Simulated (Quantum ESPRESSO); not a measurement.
# Monolayer SrPb2N2: surface electronic structure

Wanted: the bands by layer, the work function or ionisation potential, and valence spectra of monolayer SrPb2N2.

Method: DFT, PBEsol, plane waves, ultrasoft GBRV pseudopotentials, scalar-relativistic, in the first sound run; inputs show where later runs differ, in Quantum ESPRESSO 7.5.

## Step 1: Starting point

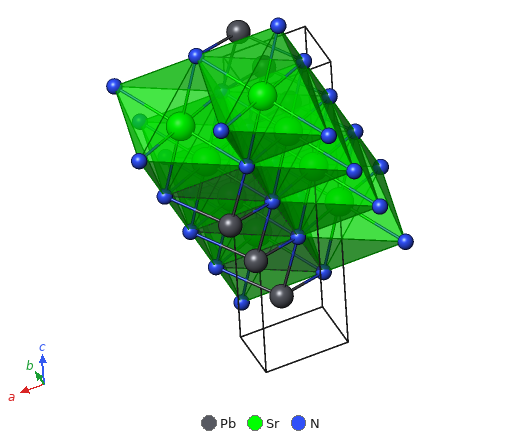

Start, viewed from a free direction; lead dark grey, strontium green, nitrogen blue. 1×3×1 cells are drawn. Some periodic images of atoms are drawn too.

As a file:

```cif
data_structure
_symmetry_space_group_name_H-M 'P 1'
_symmetry_Int_Tables_number 1
_cell_length_a 3.5824
_cell_length_b 3.5824
_cell_length_c 9.4850
_cell_angle_alpha 90.000
_cell_angle_beta 90.000
_cell_angle_gamma 120.000
_cell_volume 105.42
loop_
_atom_site_label
_atom_site_type_symbol
_atom_site_fract_x
_atom_site_fract_y
_atom_site_fract_z
_atom_site_occupancy
Pb1 Pb 0.33333 0.66667 0.80614 1
Pb2 Pb 0.66667 0.33333 0.19386 1
Sr3 Sr 0.00000 0.00000 0.50000 1
N4 N 0.33333 0.66667 0.32767 1
N5 N 0.66667 0.33333 0.67233 1
```

## Step 2: The crystal that the slab is cut from

The crystal itself, as given and without relaxation, is the reference for what the surface changes.

File scf.in:

```
&control
  calculation = 'scf'
  prefix = 'pes'
  outdir = './tmp'
  pseudo_dir = './pp'
  tprnfor = .true.
  tstress = .true.
/
&system
  ibrav = 0
  nat = 5
  ntyp = 3
  ecutwfc = 40.0
  ecutrho = 200.0
  occupations = 'smearing'
  nbnd = 28
  smearing = 'fd'
  degauss = 0.00147
/
&electrons
  conv_thr = 3e-08
  mixing_beta = 0.5
  electron_maxstep = 120
/
ATOMIC_SPECIES
Pb 207.2000 pb_pbesol_v1.uspp.F.UPF
Sr 87.6200 sr_pbesol_v1.uspp.F.UPF
N 14.0070 n_pbesol_v1.2.uspp.F.UPF
CELL_PARAMETERS angstrom
 3.582427952 0.000000000 0.000000000
 -1.791213976 3.102473613 0.000000000
 0.000000000 0.000000000 9.484962502
ATOMIC_POSITIONS crystal
Pb 0.333333333 0.666666667 0.806135130
Pb 0.666666667 0.333333333 0.193864870
Sr 0.000000000 0.000000000 0.500000000
N 0.333333333 0.666666667 0.327671270
N 0.666666667 0.333333333 0.672328730
K_POINTS automatic
6 6 4 0 0 0
```

Run with:

```
OMP_NUM_THREADS=1 mpirun -n 4 pw.x -nk 4 -in scf.in > scf.out
```

The program printed:

```text
Program PWSCF v.7.5 starts

     This program is part of the open-source Quantum ESPRESSO suite
     for quantum simulation of materials; please cite
         "P. Giannozzi et al., J. Phys.:Condens. Matter 21 395502 (2009);
         "P. Giannozzi et al., J. Phys.:Condens. Matter 29 465901 (2017);
         "P. Giannozzi et al., J. Chem. Phys. 152 154105 (2020);
          URL
     in publications or presentations arising from this work. More details at

     Parallel version (MPI & OpenMP), running on       4 processor cores
     Number of MPI processes:                 4
     Threads/MPI process:                     1

     MPI processes distributed on     1 nodes
     114991 MiB available memory on the printing compute node when the environment starts

     Current dimensions of program PWSCF are:
     Max number of different atomic species (ntypx) = 10
     Max number of k-points (npk) =  40000
     Max angular momentum in pseudopotentials (lmaxx) =  4
     Message from routine setup:
     using ibrav=0 with symmetry is DISCOURAGED, use correct ibrav instead

     K-points division:     npool     =       4
     Subspace diagonalization in iterative solution of the eigenvalue problem:
     a serial algorithm will be used

     G-vector sticks info
     --------------------
     sticks:   dense  smooth     PW     G-vecs:    dense   smooth      PW
     Sum         637     511    151                33957    24307    4077

     Using Slab Decomposition

     bravais-lattice index     =            0
     lattice parameter (alat)  =       6.7698  a.u.
     unit-cell volume          =     711.4064 (a.u.)^3
     number of atoms/cell      =            5
     number of atomic types    =            3
     number of electrons       =        48.00
     number of Kohn-Sham states=           28
     kinetic-energy cutoff     =      40.0000  Ry
     charge density cutoff     =     200.0000  Ry
     scf convergence threshold =      3.0E-08
     mixing beta               =       0.5000
     number of iterations used =            8  plain     mixing
     Exchange-correlation= SLA  PW   PSX  PSC
                           (   1   4  10   8   0   0   0)

     celldm(1)=   6.769808  celldm(2)=   0.000000  celldm(3)=   0.000000
     celldm(4)=   0.000000  celldm(5)=   0.000000  celldm(6)=   0.000000

     crystal axes: (cart. coord. in units of alat)
               a(1) = (   1.000000   0.000000   0.000000 )
               a(2) = (  -0.500000   0.866025   0.000000 )
               a(3) = (   0.000000   0.000000   2.647635 )

     reciprocal axes: (cart. coord. in units 2 pi/alat)
               b(1) = (  1.000000  0.577350 -0.000000 )
               b(2) = (  0.000000  1.154701  0.000000 )
               b(3) = (  0.000000 -0.000000  0.377696 )

     PseudoPot. # 1 for Pb read from file:
     ./pp/pb_pbesol_v1.uspp.F.UPF
     Pseudo is Ultrasoft + core correction, Zval = 14.0
     Generated by new atomic code, or converted to UPF format
     Using radial grid of  899 points,  6 beta functions with:
                l(1) =   0
                l(2) =   0
                l(3) =   1
                l(4) =   1
                l(5) =   2
                l(6) =   2
     Q(r) pseudized with  6 coefficients,  rinner =    1.000   1.000   1.000
                                                       1.000   1.000

     PseudoPot. # 2 for Sr read from file:
     ./pp/sr_pbesol_v1.uspp.F.UPF
     Pseudo is Ultrasoft + core correction, Zval = 10.0
     Generated by new atomic code, or converted to UPF format
     Using radial grid of  883 points,  6 beta functions with:
                l(1) =   0
                l(2) =   0
                l(3) =   1
                l(4) =   1
                l(5) =   2
                l(6) =   2
     Q(r) pseudized with  6 coefficients,  rinner =    1.400   1.400   1.400
                                                       1.400   1.400

     PseudoPot. # 3 for N  read from file:
     ./pp/n_pbesol_v1.2.uspp.F.UPF
     Pseudo is Ultrasoft + core correction, Zval =  5.0
     Generated by new atomic code, or converted to UPF format
     Using radial grid of  729 points,  4 beta functions with:
                l(1) =   0
                l(2) =   0
                l(3) =   1
                l(4) =   1
     Q(r) pseudized with  8 coefficients,  rinner =    0.900   0.900   0.900

     atomic species   valence    mass     pseudopotential
     Pb               14.00   207.20000     Pb( 1.00)
     Sr               10.00    87.62000     Sr( 1.00)
     N                 5.00    14.00700     N ( 1.00)

     12 Sym. Ops., with inversion, found

   Cartesian axes

     site n.     atom                  positions (alat units)
         1        Pb     tau(   1) = (  -0.0000000   0.5773503   2.1343518  )
         2        Pb     tau(   2) = (   0.5000000   0.2886751   0.5132835  )
         3        Sr     tau(   3) = (   0.0000000   0.0000000   1.3238176  )
         4        N      tau(   4) = (  -0.0000000   0.5773503   0.8675540  )
         5        N      tau(   5) = (   0.5000000   0.2886751   1.7800812  )

     number of k points=    24  Fermi-Dirac smearing, width (Ry)=  0.0015
                       cart. coord. in units 2pi/alat
        k(    1) = (   0.0000000   0.0000000   0.0000000), wk =   0.0138889
        k(    2) = (   0.0000000   0.0000000   0.0944239), wk =   0.0277778
        k(    3) = (   0.0000000   0.0000000  -0.1888478), wk =   0.0138889
        k(    4) = (   0.0000000   0.1924501   0.0000000), wk =   0.0833333
        k(    5) = (   0.0000000   0.1924501   0.0944239), wk =   0.0833333
        k(    6) = (   0.0000000   0.1924501  -0.1888478), wk =   0.0833333
        k(    7) = (   0.0000000   0.3849002   0.0000000), wk =   0.0833333
        k(    8) = (   0.0000000   0.3849002   0.0944239), wk =   0.0833333
        k(    9) = (   0.0000000   0.3849002  -0.1888478), wk =   0.0833333
        k(   10) = (   0.0000000  -0.5773503   0.0000000), wk =   0.0416667
        k(   11) = (   0.0000000  -0.5773503   0.0944239), wk =   0.0833333
        k(   12) = (   0.0000000  -0.5773503  -0.1888478), wk =   0.0416667
        k(   13) = (   0.1666667   0.2886751   0.0000000), wk =   0.0833333
        k(   14) = (   0.1666667   0.2886751   0.0944239), wk =   0.1666667
        k(   15) = (   0.1666667   0.2886751  -0.1888478), wk =   0.0833333
        k(   16) = (   0.1666667   0.4811252   0.0000000), wk =   0.1666667
        k(   17) = (   0.1666667   0.4811252   0.0944239), wk =   0.1666667
        k(   18) = (   0.1666667   0.4811252  -0.1888478), wk =   0.1666667
[...]
negative rho (up, down):  9.920E-02 0.000E+00

     total cpu time spent up to now is       12.9 secs

     total energy              =    -438.08928506 Ry
     estimated scf accuracy    <       0.00001137 Ry

     iteration # 11     ecut=    40.00 Ry     beta= 0.50
     Davidson diagonalization with overlap
     ethr =  2.37E-08,  avg # of iterations =  2.0

     negative rho (up, down):  9.921E-02 0.000E+00

     total cpu time spent up to now is       13.8 secs

     total energy              =    -438.08928665 Ry
     estimated scf accuracy    <       0.00000013 Ry

     iteration # 12     ecut=    40.00 Ry     beta= 0.50
     Davidson diagonalization with overlap
     ethr =  2.76E-10,  avg # of iterations = 12.2

     negative rho (up, down):  9.922E-02 0.000E+00

     total cpu time spent up to now is       16.5 secs

     total energy              =    -438.08928716 Ry
     estimated scf accuracy    <       0.00000018 Ry

     iteration # 13     ecut=    40.00 Ry     beta= 0.50
     Davidson diagonalization with overlap
     ethr =  2.76E-10,  avg # of iterations =  2.0

     negative rho (up, down):  9.922E-02 0.000E+00

     total cpu time spent up to now is       17.3 secs

     End of self-consistent calculation

          k = 0.0000 0.0000 0.0000 (  3025 PWs)   bands (ev):

   -24.1585  -6.9916  -6.7662  -6.7601  -6.7601  -6.7594  -6.7556  -6.7556
    -6.6025  -6.6025  -6.5951  -6.5951  -5.8902  -5.8902  -4.4219  -3.4088
     1.6846   2.6637   7.4782   8.1967   8.1967   8.7250   8.7250   9.6221
     9.9386  12.4492  13.6930  14.8753

          k = 0.0000 0.0000 0.0944 (  3030 PWs)   bands (ev):

   -24.1585  -6.9932  -6.7660  -6.7595  -6.7595  -6.7593  -6.7563  -6.7563
    -6.6039  -6.6039  -6.5936  -6.5936  -5.8903  -5.8903  -4.4032  -3.4338
     1.7716   2.5628   7.6625   8.1980   8.1980   8.7231   8.7231   9.0446
    10.4552  12.2545  13.7570  14.8892

          k = 0.0000 0.0000-0.1888 (  3024 PWs)   bands (ev):

   -24.1585  -6.9948  -6.7658  -6.7593  -6.7581  -6.7581  -6.7578  -6.7578
    -6.6050  -6.6050  -6.5924  -6.5924  -5.8903  -5.8903  -4.3837  -3.4597
     1.8868   2.4342   7.9661   8.1993   8.1993   8.5749   8.7212   8.7212
    10.7811  12.0357  13.8081  14.9031

          k = 0.0000 0.1925 0.0000 (  3018 PWs)   bands (ev):

   -24.1328  -6.9932  -6.8377  -6.7881  -6.7226  -6.7063  -6.7062  -6.7023
    -6.6437  -6.6168  -6.6002  -6.5156  -6.2338  -5.9396  -3.9243  -3.2826
     1.9018   2.5830   7.1880   7.8129   7.9609   8.0618   8.4620   9.2488
    11.2964  12.7440  13.6898  14.2037

          k = 0.0000 0.1925 0.0944 (  3025 PWs)   bands (ev):

   -24.1328  -6.9919  -6.8377  -6.7861  -6.7153  -6.7131  -6.7046  -6.7041
    -6.6543  -6.6124  -6.6046  -6.5094  -6.2340  -5.9395  -3.9054  -3.3049
     1.9481   2.5375   7.1852   7.5955   8.0669   8.3643   8.4550   9.0122
    11.4797  12.6244  13.7278  13.9632

          k = 0.0000 0.1925-0.1888 (  3032 PWs)   bands (ev):

   -24.1328  -6.9929  -6.8352  -6.7859  -6.7221  -6.7064  -6.7062  -6.7026
[...]
11.2612  12.9246  13.6143  13.8438

          k = 0.0000 0.3849 0.0000 (  3040 PWs)   bands (ev):

[...]
11.3439  11.8692  12.5614  13.2184

          k = 0.0000 0.3849 0.0944 (  3030 PWs)   bands (ev):

[...]
11.0549  12.1195  12.8254  12.9923

          k = 0.0000 0.3849-0.1888 (  3050 PWs)   bands (ev):

[...]
11.0052  12.0225  12.7411  13.5426

          k = 0.0000-0.5774 0.0000 (  3034 PWs)   bands (ev):

[...]
10.5708  11.5700  12.3647  13.3901

          k = 0.0000-0.5774 0.0944 (  3056 PWs)   bands (ev):

[...]
10.7083  11.4206  12.4147  13.5781

          k = 0.0000-0.5774-0.1888 (  3052 PWs)   bands (ev):

[...]
10.8670  11.2656  12.4046  13.8907

          k = 0.1667 0.2887 0.0000 (  3035 PWs)   bands (ev):

[...]
11.8222  12.7612  13.1312  13.1639

          k = 0.1667 0.2887 0.0944 (  3032 PWs)   bands (ev):

[...]
11.9615  12.6702  13.1172  13.2455

          k = 0.1667 0.2887-0.1888 (  3052 PWs)   bands (ev):

[...]
12.1220  12.5780  13.1129  13.4107

          k = 0.1667 0.4811 0.0000 (  3041 PWs)   bands (ev):

[...]
11.2883  11.9428  13.0014  13.3732

          k = 0.1667 0.4811 0.0944 (  3041 PWs)   bands (ev):

[...]
11.3430  11.8648  12.9567  13.4012

          k = 0.1667 0.4811-0.1888 (  3038 PWs)   bands (ev):

[...]
11.1435  12.0084  12.9006  13.5948

          k = 0.3333 0.5774 0.0000 (  3033 PWs)   bands (ev):

[...]
11.1938  12.5152  12.7572  12.7572

          k = 0.3333 0.5774 0.0944 (  3054 PWs)   bands (ev):

[...]
11.3103  12.4029  12.6497  12.6497

          k = 0.3333 0.5774-0.1888 (  3030 PWs)   bands (ev):

[...]
11.4541  12.2638  12.5570  12.5570

          k = 0.0000 0.1925-0.0944 (  3025 PWs)   bands (ev):

[...]
-6.6463  -6.6176  -6.5991  -6.5155  -6.2335  -5.9397  -3.9070  -3.3026
     1.9039   2.5940   7.2127   7.4548   8.0599   8.3439   8.4643   9.2831
    11.0933  13.0500  13.6041  13.8064

          k = 0.0000 0.3849-0.0944 (  3030 PWs)   bands (ev):

   -24.0807  -7.1461  -6.9886  -6.8282  -6.7406  -6.7281  -6.6509  -6.6306
    -6.6118  -6.5841  -6.5799  -6.5229  -6.2893  -6.0348  -3.0995  -2.8281
     2.0307   2.4038   6.4465   6.7207   7.6644   8.0284   8.0900   8.9601
    11.2844  11.8036  12.5841  13.6085

          k =-0.1667 0.4811-0.0944 (  3041 PWs)   bands (ev):

   -24.0545  -7.2070  -7.0253  -6.8032  -6.7644  -6.7244  -6.6834  -6.6383
    -6.6173  -6.5856  -6.5574  -6.5099  -6.2230  -6.1697  -2.7266  -2.4026
     2.0918   2.1669   6.2784   6.6376   7.0265   7.4965   8.2031   8.4974
    11.1112  12.0632  12.9301  13.6658

     the Fermi energy is     9.7804 ev

!    total energy              =    -438.08928716 Ry
     estimated scf accuracy    <       0.00000001 Ry
     smearing contrib. (-TS)   =      -0.00000013 Ry
     internal energy E=F+TS    =    -438.08928703 Ry

     The total energy is F=E-TS. E is the sum of the following terms:
     one-electron contribution =    -100.62936093 Ry
     hartree contribution      =      82.06324132 Ry
     xc contribution           =    -154.87423907 Ry
     ewald contribution        =    -264.64892835 Ry

     convergence has been achieved in  13 iterations

     negative rho (up, down):  9.922E-02 0.000E+00

     Forces acting on atoms (cartesian axes, Ry/au):

     atom    1 type  1   force =    -0.00000000   -0.00000000   -0.00374348
     atom    2 type  1   force =     0.00000000    0.00000000    0.00374348
     atom    3 type  2   force =     0.00000000    0.00000000    0.00000000
     atom    4 type  3   force =    -0.00000000   -0.00000000    0.00262579
     atom    5 type  3   force =     0.00000000   -0.00000000   -0.00262579

     Total force =     0.006467     Total SCF correction =     0.000250

     Computing stress (Cartesian axis) and pressure

     negative rho (up, down):  9.922E-02 0.000E+00
          total   stress  (Ry/bohr**3)                   (kbar)     P=      -21.30
  -0.00013993  -0.00000000   0.00000000          -20.59       -0.00        0.00
   0.00000000  -0.00013993   0.00000000            0.00      -20.59        0.00
   0.00000000   0.00000000  -0.00015450            0.00        0.00      -22.73

     XML data file, charge density, pseudopotentials, collected wavefunctions

     Called by init_run:

     Called by electrons:

     Called by c_bands:

     Called by *egterg:

     Called by h_psi:
                                        0.00s GPU  (     446 calls)

     General routines

     Parallel routines

=------------------------------------------------------------------------------=
   JOB DONE.
=------------------------------------------------------------------------------=
```

It took 19 s on 4 MPI ranks of Arm Neoverse V1, shared host.

A gap read on the k-mesh alone can miss the band edges.

This step gave:

```yaml
free_energy: -5960.5084 eV
fermi_energy: 9.780 eV
pressure: -2.13 GPa
gap_on_the_k_mesh: 0.3165 eV
```

At this level the gap is 0.32 eV on the k-mesh of the self-consistent run, which can miss the band edges.

(Continued in part 2 of 10.)

[Logs are printed without paths, hosts, clocks, repeated set-up lines and the standing remarks that a program may print on its own settings, such as how far it seeks lower states.]

[Hosts, paths, dates, database ids (printed as entryN), source tags and the programs' standing remarks are cut or masked in the printed files.]

[Maps of the electrostatic potential energy from the unnamed code leave out the sawtooth potential of an applied field or a dipole correction, so their vacuum need not be flat; work functions include it.]
